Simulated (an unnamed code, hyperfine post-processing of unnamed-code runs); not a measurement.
# Reading the 7Li spectrum of Li2FeCl4

Calculated values: DFT, PBEsol+U, plane-wave PAW, default files (PAW set soft_2), collinear spin, scalar-relativistic (unnamed code), contact and point-dipole shifts scaled to 340 K with Θ = 0 K (a pure Curie law); spin-only moments, above the ordering temperature.

```cif
data_structure
_symmetry_space_group_name_H-M 'P 1'
_symmetry_Int_Tables_number 1
_cell_length_a 7.3514
_cell_length_b 7.3514
_cell_length_c 7.3514
_cell_angle_alpha 119.704
_cell_angle_beta 119.290
_cell_angle_gamma 90.874
_cell_volume 283.02
loop_
_atom_site_label
_atom_site_type_symbol
_atom_site_fract_x
_atom_site_fract_y
_atom_site_fract_z
_atom_site_occupancy
Fe1 Fe 0.00000 0.50000 0.50000 1
Fe2 Fe 0.50000 0.50000 0.00000 1
Cl3 Cl 0.27930 0.26462 0.01468 1
Cl4 Cl 0.74993 0.26462 0.48532 1
Cl5 Cl 0.75003 0.73190 0.48187 1
Cl6 Cl 0.75003 0.26816 0.01813 1
Cl7 Cl 0.72070 0.73538 0.98532 1
Cl8 Cl 0.25007 0.73538 0.51468 1
Cl9 Cl 0.24997 0.26810 0.51813 1
Cl10 Cl 0.24997 0.73184 0.98187 1
Li11 Li 0.88662 0.13662 0.75000 1
Li12 Li 0.11338 0.86338 0.25000 1
Li13 Li 0.50000 0.00000 0.00000 1
Li14 Li 0.50000 0.50000 0.50000 1
```

7Li MAS at 11.7 T (193.6 MHz), 30 kHz, 340 K; contact and dipolar shift alone, no orbital or quadrupolar part; lines under 1.5 % of the strongest are left out. NMR lines, with heights relative to the strongest:

```
position (ppm)  intensity
        -809.1        2.5
        -654.1        6.6
        -499.2         14
        -344.2         19
        -189.3         19
        -130.8        2.6
         -34.3         23
          24.2         16
         120.6         25
         179.1         35
         275.6         21
         334.1        100
         430.5         16
         489.0         55
         585.5         12
         644.0        8.1
         740.4         12
         895.3         12
        1050.3         14
        1205.2         11
        1360.2        6.2
        1515.1        2.7
```

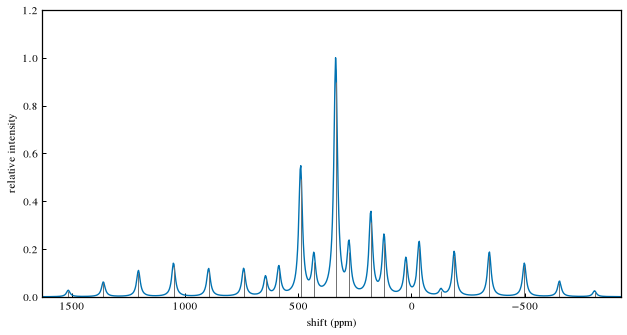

The NMR spectrum, broadened with Lorentzians of width 19 ppm; bars mark the lines.

Q: Find the isotropic shifts among the lines and assign them to the Li sites.

Sidebands are spaced by 155 ppm (the spinning rate over the resonance of 193.6 MHz). An isotropic line need not be the tallest: it is the area-weighted centre of its own family of sidebands, and the one that stays put when the rate is changed. Isotropic shifts: 334 ppm for atom 11 and the 1 atom equivalent to it (6 Fe through links of 121 to 124° (6)), reduced anisotropy -341 ppm; 276 ppm for atom 13 and the 1 atom equivalent to it (4 Fe through links of 92 to 95° (8)), reduced anisotropy 1218 ppm. The families' total areas stand as 1:1; where areas are equal the match rests on the calculation.

The run (unnamed code, SCF and fields at the nuclei, PBEsol+U, spin-polarised, Li2FeCl4, 14 atoms, k-mesh 5×5×5, cutoff 420 eV) took 27 s on 4 threads of Intel Xeon 6975P-C (Granite Rapids), shared host.

[Logs are printed without paths, hosts, clocks, repeated set-up lines and the standing remarks that a program may print on its own settings, such as how far it seeks lower states.]

[Hosts, paths, dates, database ids (printed as entryN), source tags and the programs' standing remarks are cut or masked in the printed files.]
